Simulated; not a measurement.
# NaB+ (doublet): correlated methods under varied settings at distance B1–Na2 = 3.160 Å

What do other methods and options give for NaB+ (doublet) at this geometry, and how long do they take?

Method: the settings change from run to run; program: unnamed code, Gaussian basis.

47 further runs of the same task are left out: 16 for a known fault of the program, 28 that didn't finish, 3 set aside as unsound or not needed.

## Step 1: The geometry

The geometry derives from a PBE0/def2-TZVP stationary point (not a proven minimum). One bond is set to the value named and the two fragments are kept rigid.

2 atoms, charge 1, spin multiplicity 2.

Atoms are counted from 1 here; the program's logs count them from 0.

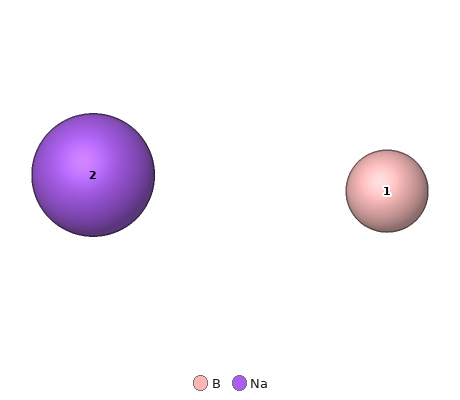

The structure; boron pink, sodium purple; atoms are numbered from 1 in the order of the file.

Geometry (Å):

```xyz
2
BNa
B     0.0000    0.0000    0.0000
Na    0.0000    0.0000    3.1600
```

## Step 2: BCCD on ROHF/STO-3G

Contents of in.yaml:

```yaml
crystal:
  periodic: [false, false, false]
  atoms:
    - {symbol: B, position_ang: [0.000000, 0.000000, 0.000000]}
    - {symbol: Na, position_ang: [0.000000, 0.000000, 3.160000]}
basis:
  gaussian: {orbitals: STO-3G}
total_charge: 1
magnetization: {spin_polarized: false, initial_magnetization: 1}
correlation: {method: bccd, electrons: outside_noble_gas}
scf: {omitted_lower_state_checks: [cluster_reference]}
```

The run is started by

```sh
$ dft run in.yaml --threads 1 --pin off --events-out ev --progress --plain --max-ram 2393MiB
```

Log, cut to the lines that bear on the results:

```text
Functional definition: HF
  name "HF"
  cite "Fock, Z. Phys. 61, 126 (1930) doi:10.1007/BF01340294"
  parent pbe
[...]
143 factors; integrals over basis functions are off by at most 8.4e-5 eV
[...]
mean field -5005.54275028 eV, -183.9503031941 hartree, gradient 2.3e-6 eV, S^2 0.750000; 7 other end points of the search recorded, 0 dependent functions left out
6 core orbitals not correlated: weight in the atoms' cores, before any rotation towards them, 0.999 or more for the frozen orbitals, at most 0.000 for the correlated occupied ones
reference -5005.54275028 eV, -183.9503031941 hartree; 2, 1 occupied and 6, 7 virtual orbitals, 143 factors
second order -0.49827807 eV of doubles, -0.00009843 eV of singles
cycle   1  -0.76668192 eV  change   -2.7e-1 eV  update   6.3e-2
[...]
cycle  11  -1.05657313 eV  change   -4.3e-7 eV  update   3.6e-7
Total energy: -5006.59932341 eV, -183.9891315402 hartree
Checks for a lower state left out: cluster_reference
```

Wall time 0.21 s (1 thread of Arm Neoverse V1, shared host).

From the report: correlation -1.0566 eV; largest double amplitude 0.17.

## Step 3: NEVPT2(1,5)/def2-SVP

Contents of in.yaml:

```yaml
crystal:
  periodic: [false, false, false]
  atoms:
    - {symbol: B, position_ang: [0.000000, 0.000000, 0.000000]}
    - {symbol: Na, position_ang: [0.000000, 0.000000, 3.160000]}
basis:
  gaussian: {orbitals: def2-SVP}
total_charge: 1
magnetization: {spin_polarized: false, initial_magnetization: 1}
correlation: {method: sc_nevpt2, electrons: outside_noble_gas, active_space: {window: {electrons: 1, orbitals: 5}}}
```

Launched as before.

Log, cut to the lines that bear on the results:

```text
Functional definition: HF
  name "HF"
  cite "Fock, Z. Phys. 61, 126 (1930) doi:10.1007/BF01340294"
  parent pbe
[...]
279 factors; integrals over basis functions are off by at most 4.2e-4 eV
[...]
mean field -5064.82041948 eV, -186.1287173575 hartree, gradient 2.3e-6 eV, S^2 0.750000; 7 other end points of the search recorded, 0 dependent functions left out
reference -5064.82041948 eV, -186.1287173575 hartree; 8, 7 occupied and 21, 22 virtual orbitals, 279 factors
state -5064.82041948 eV, -186.1287173575 hartree
state -5064.82041948 eV, -186.1287173575 hartree; corrected -5065.85560490 eV, -186.1667597200 hartree
WARN: 4 active orbitals are nearly empty or full. The corrections depend on them more than the energy does, and are more stable in an active space without them
Total energy: -5065.85560490 eV, -186.1667597200 hartree
```

Run time: 0.45 s. Hardware: 1 thread of Arm Neoverse V1, shared host.

From the report: 2 determinants; active occupations 1.00, 0.00, 0.00, 0.00, 0.00. The report marks this result as in doubt.

## Step 4: NEVPT4(SD)(3,3)/def2-mTZVP

Contents of in.yaml:

```yaml
crystal:
  periodic: [false, false, false]
  atoms:
    - {symbol: B, position_ang: [0.000000, 0.000000, 0.000000]}
    - {symbol: Na, position_ang: [0.000000, 0.000000, 3.160000]}
basis:
  gaussian: {orbitals: def2-mTZVP}
total_charge: 1
magnetization: {spin_polarized: false, initial_magnetization: 1}
correlation: {method: fic_nevpt4_sd, electrons: outside_noble_gas, active_space: {window: {electrons: 3, orbitals: 3}, states: [{multiplicity: 2, weights: [1, 0.5, 0.5]}], root: 0}}
accuracy: high
```

The command is unchanged.

Log, cut to the lines that bear on the results:

```text
Functional definition: HF
  name "HF"
  cite "Fock, Z. Phys. 61, 126 (1930) doi:10.1007/BF01340294"
  parent pbe
[...]
577 factors; integrals over basis functions are off by at most 4.5e-9 eV
[...]
mean field -5067.17816625 eV, -186.2153629531 hartree, gradient 5.2e-8 eV, S^2 0.750000; 7 other end points of the search recorded, 0 dependent functions left out
reference -5067.17816625 eV, -186.2153629531 hartree; 8, 7 occupied and 25, 26 virtual orbitals, 577 factors
state -5067.61432377 eV, -186.2313914461 hartree
state -5067.14587961 eV, -186.2141764408 hartree
state -5061.12093241 eV, -185.9927637151 hartree
state -5067.61432377 eV, -186.2313914461 hartree; corrected -5068.62667705 eV, -186.2685947429 hartree
state -5067.14587961 eV, -186.2141764408 hartree; corrected -5068.19431985 eV, -186.2527059089 hartree
state -5061.12093241 eV, -185.9927637151 hartree; corrected -5062.40406787 eV, -186.0399180735 hartree
Total energy: -5068.62667705 eV, -186.2685947429 hartree
```

Wall time 1 s (1 thread of Arm Neoverse V1, shared host).

From the report: 4 determinants; active occupations (of the averaged states) 1.70, 0.91, 0.39.

## Step 5: CISD/def2-SVPD

Contents of in.yaml:

```yaml
crystal:
  periodic: [false, false, false]
  atoms:
    - {symbol: B, position_ang: [0.000000, 0.000000, 0.000000]}
    - {symbol: Na, position_ang: [0.000000, 0.000000, 3.160000]}
basis:
  gaussian: {orbitals: def2-SVPD}
total_charge: 1
magnetization: {spin_polarized: false, initial_magnetization: 1}
correlation: {active_space: {ras: {orbitals: [7, 1, 30], electrons: 15, max_holes: 2, max_particles: 2}, fixed_orbitals: true}}
```

The command is unchanged.

Log:

```text
Functional definition: HF
  name "HF"
  cite "Fock, Z. Phys. 61, 126 (1930) doi:10.1007/BF01340294"
  parent pbe
  exchange = exact_x
  correlation = 0
358 factors; integrals over basis functions are off by at most 5.8e-4 eV
mean field evaluation 1: about -5064.6413 eV, gradient 4.2e0 eV
mean field evaluation 2: about -5064.6453 eV, gradient 4.2e0 eV
mean field evaluation 4: about -5064.8330 eV, gradient 6.8e-1 eV
mean field evaluation 8: about -5064.8504 eV, gradient 2.1e-3 eV
mean field evaluation 16: about -5064.3845 eV, gradient 2.4e-1 eV
mean field evaluation 32: about -5064.6133 eV, gradient 1.2e0 eV
mean field -5064.85038973 eV, -186.1298187436 hartree, gradient 2.8e-6 eV, S^2 0.750000; 7 other end points of the search recorded, 0 dependent functions left out
reference -5064.85038973 eV, -186.1298187436 hartree; 8, 7 occupied and 30, 31 virtual orbitals, 358 factors
state -5066.56688495 eV, -186.1928987796 hartree
Total energy: -5066.56688495 eV, -186.1928987796 hartree
```

Wall time 3.3 s (1 thread of Arm Neoverse V1, shared host).

From the report: 31,696 determinants.

## Step 6: CASCI(1,3)/def2-SVP

Contents of in.yaml:

```yaml
crystal:
  periodic: [false, false, false]
  atoms:
    - {symbol: B, position_ang: [0.000000, 0.000000, 0.000000]}
    - {symbol: Na, position_ang: [0.000000, 0.000000, 3.160000]}
basis:
  gaussian: {orbitals: def2-SVP}
total_charge: 1
magnetization: {spin_polarized: false, initial_magnetization: 1}
correlation: {active_space: {window: {electrons: 1, orbitals: 3}, fixed_orbitals: true}}
accuracy: high
output: {forces: true}
```

Same command.

Log, cut to the lines that bear on the results:

```text
Functional definition: HF
  name "HF"
  cite "Fock, Z. Phys. 61, 126 (1930) doi:10.1007/BF01340294"
  parent pbe
[...]
504 factors; integrals over basis functions are off by at most 2.8e-9 eV
[...]
mean field -5064.82042808 eV, -186.1287176733 hartree, gradient 1.5e-8 eV, S^2 0.750000; 7 other end points of the search recorded, 0 dependent functions left out
reference -5064.82042808 eV, -186.1287176733 hartree; 8, 7 occupied and 21, 22 virtual orbitals, 504 factors
state -5064.82042808 eV, -186.1287176733 hartree
[...]
WARN: the results are in doubt because the space or a class takes a part of the degenerate orbitals at -3.2855 eV
Total energy: -5064.82042808 eV, -186.1287176733 hartree
Atom 0 at     0.000000     0.000000     0.000000 Å, force    -0.000000     0.000000     0.169864 eV/Å
Atom 1 at     0.000000     0.000000     3.160000 Å, force     0.000000    -0.000000    -0.169864 eV/Å
Dipole moment:    -0.000000    -0.000000     0.628152 e Å
In doubt: the space or a class takes a part of the degenerate orbitals at -3.2855 eV
```

Wall time 0.39 s (1 thread of Arm Neoverse V1, shared host).

From the report: 2 determinants; active occupations 1.00, 0.00, 0.00. With so small a space the active step adds no correlation: the energy is the mean field's. The program marks this result as in doubt; its last lines say why.

## Step 7: BCCD/pcseg-2

Contents of in.yaml:

```yaml
crystal:
  periodic: [false, false, false]
  atoms:
    - {symbol: B, position_ang: [0.000000, 0.000000, 0.000000]}
    - {symbol: Na, position_ang: [0.000000, 0.000000, 3.160000]}
basis:
  gaussian: {orbitals: pcseg-2}
total_charge: 1
magnetization: {spin_polarized: false, initial_magnetization: 1}
hamiltonian: {xc: {name: r2SCAN}}
correlation: {method: bccd, electrons: outside_noble_gas, diis_vectors: 2}
output: {forces: true}
```

The command is unchanged.

Log, cut to the lines that bear on the results:

```text
Functional definition: r2SCAN
  name "r2SCAN"
  cite "Furness, Kaplan, Ning, Perdew & Sun, J. Phys. Chem. Lett. 11, 8208 (2020) doi:10.1021/acs.jpclett.0c02405"
  cite "Furness, Kaplan, Ning, Perdew & Sun, J. Phys. Chem. Lett. 11, 9248 (2020) doi:10.1021/acs.jpclett.0c03077"
  parent r2scan
[...]
342 factors; integrals over basis functions are off by at most 1.2e-3 eV
[...]
mean field -5080.72770147 eV, -186.7132991880 hartree, gradient 3.0e-6 eV, S^2 0.750000; 7 other end points of the search recorded, 0 dependent functions left out
[...]
6 core orbitals not correlated: weight in the atoms' cores, before any rotation towards them, 1.000 or more for the frozen orbitals, at most 0.000 for the correlated occupied ones
reference -5066.96382763 eV, -186.2074861540 hartree; 2, 1 occupied and 41, 42 virtual orbitals, 342 factors
second order -1.16817821 eV of doubles, -0.08268389 eV of singles
cycle   1  -1.56348613 eV  change   -3.1e-1 eV  update   5.8e-2
[...]
cycle  20  -1.78296929 eV  change    2.6e-8 eV  update   2.0e-7
[...]
Total energy: -5068.74679692 eV, -186.2730090668 hartree
Atom 0 at     0.000000     0.000000     0.000000 Å, force    -0.000000    -0.000000     0.201470 eV/Å
Atom 1 at     0.000000     0.000000     3.160000 Å, force     0.000000     0.000000    -0.201470 eV/Å
Dipole moment:     0.000000     0.000000     0.635073 e Å
```

Run time: 12 s. Hardware: 1 thread of Arm Neoverse V1, shared host.

From the report: correlation -1.7830 eV; largest double amplitude 0.08.

## Step 8: The runs in one table

 † marks a result that the program doubts.

```csv
level,correlated,functions,energy (eV),time
BCCD on ROHF/STO-3G,outside noble gas,14,-5006.5993,0.21 s
"NEVPT2(1,5)/def2-SVP †",outside noble gas,29,-5065.8556,0.45 s
"NEVPT4(SD)(3,3)/def2-mTZVP (lowest root of an average)",outside noble gas,33,-5068.6267,1 s
CISD/def2-SVPD,all,38,-5066.5669,3.3 s
"CASCI(1,3)/def2-SVP †",,29,-5064.8204,0.39 s
BCCD/pcseg-2 (on r2SCAN orbitals),outside noble gas,49,-5068.7468,12 s
```

## Step 9: Outcome

| quantity | value |
| --- | --- |
| runs | 6 |
| quickest | BCCD on ROHF/STO-3G, 0.21 s |
| slowest | BCCD/pcseg-2 (on r2SCAN orbitals), 12 s |

Total energies in different bases, with other cores or another treatment of relativity can't be set against each other. BCCD/pcseg-2 (on r2SCAN orbitals) took 57 times as long as BCCD on ROHF/STO-3G; the jobs differ in more than the method.
